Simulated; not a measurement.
# SrRu₂As₂ seen along its three axes

SrRu₂As₂ (space group I4/mmm, No. 139); a = 4.167 Å and c = 10.955 Å. Cell and atoms were relaxed with PBEsol.

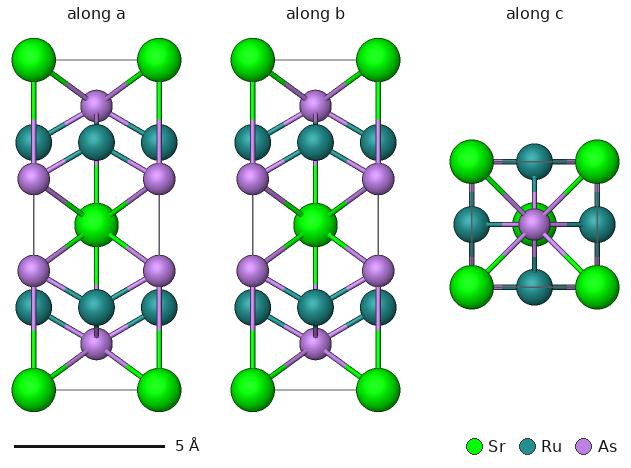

Down c the outline of the cell is a square, 4.17 Å on a side. The other two views show the cell's height c = 10.95 Å.

Atoms that lie behind one another merge in such a view: the 27 balls drawn show at 17 places down a, 17 places down b and 9 places down c.

The run (cell relaxation, PBEsol, SrAs2Ru2, 5 atoms, k-mesh 10×10×10, cutoff 420 eV) took 47 s on 4 threads of Arm Neoverse V1, shared host.
